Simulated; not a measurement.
# C$_{3}$H$_{8}$Si: single-point calculation

- system: C$_{3}$H$_{8}$Si
- method: RKS PBE0-D4/def2-TZVPPD

The geometry is a complex of two molecules. The geometry comes from this level: PBE0-D4/def2-TZVP.

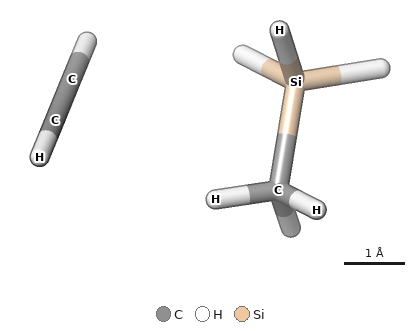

The input geometry (stick view, seen at a tilt). Bond lengths as drawn: C–C 1.20 Å, C–H 1.06 to 1.09 Å, C–Si 1.87 Å and H–Si 1.49 Å.

Results in brief:

| quantity | value |
| --- | --- |
| outcome | converged |
| total energy | −11110.8320 eV |
| mean-field energy | −11110.6760 eV |
| dispersion energy | −0.1560 eV |
| SCF solution under orbital rotations | stable |
| HOMO | −8.52 eV |
| LUMO | 0.23 eV |
| hardware | 4 threads of Intel Xeon @ 2.50GHz, 31 GiB of memory available, shared host |
| wall time | 4.5 s (CPU time 16 s) |
| peak memory | 0.62 GiB |

Input:
```yaml
crystal:
  periodic: [false, false, false]
  atoms:
    - {symbol: C, position_ang: [0.839451, 0.585929, -2.237990]}
    - {symbol: C, position_ang: [-0.224615, 0.506377, -2.781220]}
    - {symbol: H, position_ang: [1.784368, 0.654956, -1.751168]}
    - {symbol: H, position_ang: [-1.170085, 0.440126, -3.266817]}
    - {symbol: C, position_ang: [-0.800054, -0.963686, 0.962420]}
    - {symbol: Si, position_ang: [0.417113, 0.342007, 1.514393]}
    - {symbol: H, position_ang: [-0.877607, -0.969817, -0.126616]}
    - {symbol: H, position_ang: [-1.791247, -0.769442, 1.378336]}
    - {symbol: H, position_ang: [-0.481827, -1.955501, 1.291122]}
    - {symbol: H, position_ang: [1.766545, 0.084149, 0.937378]}
    - {symbol: H, position_ang: [0.553894, 0.346992, 2.997034]}
    - {symbol: H, position_ang: [-0.015838, 1.698012, 1.083125]}
basis:
  gaussian: {orbitals: "def2-TZVPPD.json"}
hamiltonian: {xc: pbe0, dispersion: d4}
output: {orbitals: {seedname: orbitals}}
```

Run as:
```bash
dft run in.yaml --threads 4 --pin off --events-out ev --progress --plain --max-ram 9574MiB
```

The program's output:
```
Functional definition: PBE0
  name "PBE0"
  cite "Adamo & Barone, J. Chem. Phys. 110, 6158 (1999) doi:10.1063/1.478522"
  cite "Perdew, Burke & Ernzerhof, Phys. Rev. Lett. 77, 3865 (1996) doi:10.1103/PhysRevLett.77.3865"
  parent pbe
  parameter a = 0.25
  parameter kappa = 0.804
  parameter beta = 0.06672455060314922
  exchange = (1 - a)*pbe_x(kappa = kappa, mu = beta*pi^2/3) + a*exact_x
  correlation = pbe_c(beta = beta)
1316 factors; their error is unknown
mean field evaluation 1: about -11102.0069 eV, gradient 6.2e1 eV
mean field evaluation 2: about -11100.1869 eV, gradient 6.3e1 eV
mean field evaluation 4: about -11110.6584 eV, gradient 2.2e0 eV
mean field evaluation 8: about -11110.6756 eV, gradient 5.5e-1 eV
mean field -11110.67598777 eV, -408.3098114638 hartree, gradient 5.9e-5 eV, S^2 0.000000; 0 other end points of the search recorded, 0 dependent functions left out
reference -11110.67602618 eV, -408.3098128754 hartree; 20, 20 occupied and 275, 275 virtual orbitals, 1316 factors
Total energy: -11110.83199039 eV, -408.3155444542 hartree
```

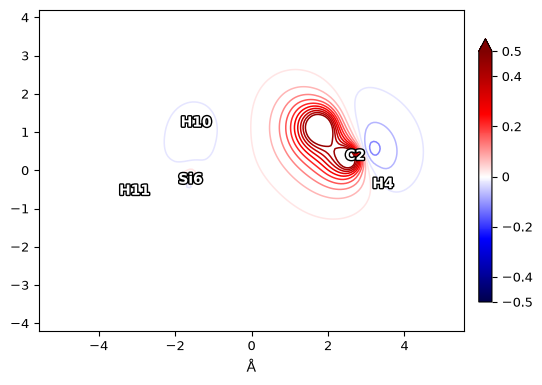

One frontier orbital on the plane of atoms H10, Si6 and H11 (values in Å⁻³ᐟ²; the overall sign is arbitrary). The HOMO−1, at −8.53 eV.

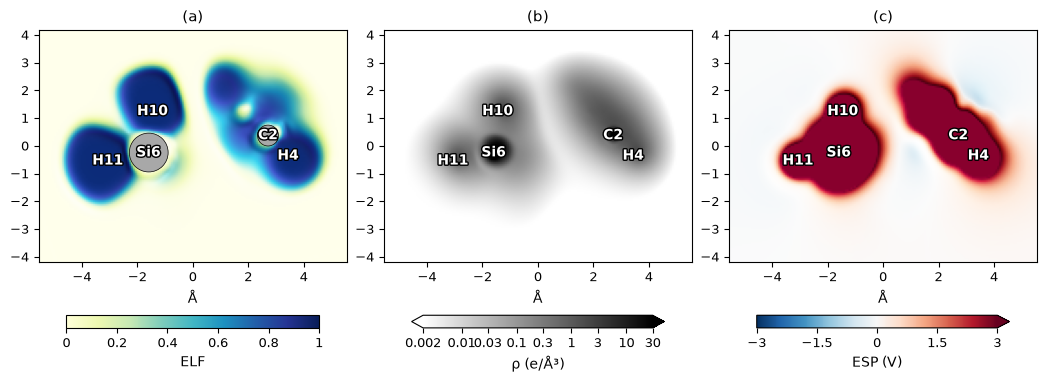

(a) electron localisation function; (b) electron density; (c) electrostatic potential on the plane of atoms H10, Si6 and H11. Grey discs, where drawn, cover atomic cores. Atoms in the plane: C, H and Si. C–H (1.06 Å): ρ is about 2.1 e/Å³ halfway; the ELF climbs to about 1 towards the hydrogen, as it does in any bond to H (a covalent bond by its length). Si–H (1.49 Å): ρ at the midpoint is about 0.8 e/Å³; the ELF climbs to about 1 towards the hydrogen.

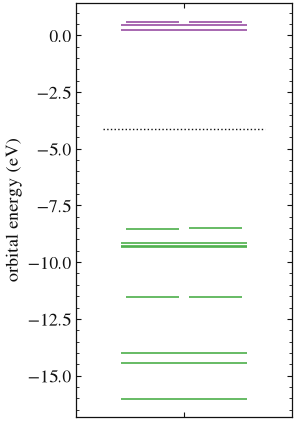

Orbital energies near the frontier; the dotted line parts filled from empty levels, and levels within 0.02 eV of each other stand side by side. Highest filled −8.52 eV, lowest empty 0.23 eV, 8.75 eV apart.
